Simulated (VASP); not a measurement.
# Magnetic order in a calculation of Mn₂Ga₂S₅

Mn₂Ga₂S₅, trigonal, space group P3̄m1 (No. 164). Collinear spins, PBE+U in VASP. Red arrows stand for moments up, blue ones for moments down; the arrows' direction in space is only a way to draw them. Other atoms are drawn small. Thin lines mark a cell that repeats in the calculation.

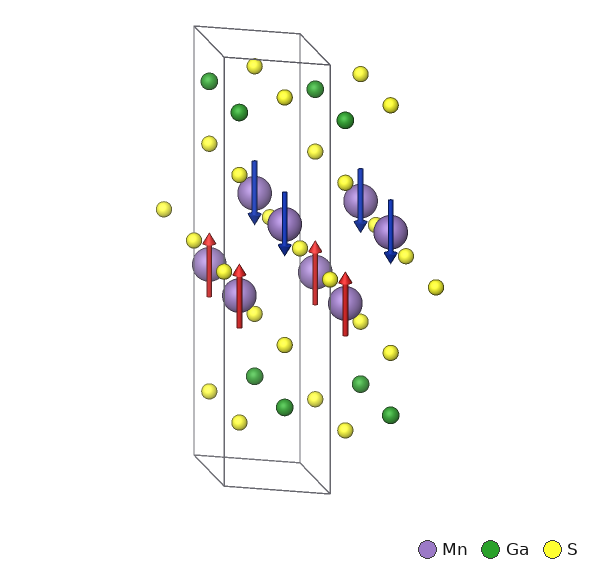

The Mn atoms carry 4.51 μB each, as VASP attributes them to the atoms. Counted once each, as many moments point up as down, so the order is antiferromagnetic; the picture shows some atoms more than once. Seen from any one Mn atom, all three Mn at 3.70 Å are antiparallel; all six Mn at 3.73 Å are parallel; all three Mn at 5.25 Å are antiparallel. One run doesn't tell whether another order has a lower energy.

Run time: 35 s on 4 MPI ranks of Intel Xeon 6975P-C (Granite Rapids), shared host (VASP, SCF, PBE+U, spin-polarised, Mn2Ga2S5, 9 atoms, k-mesh 8×8×2, cutoff 350 eV).
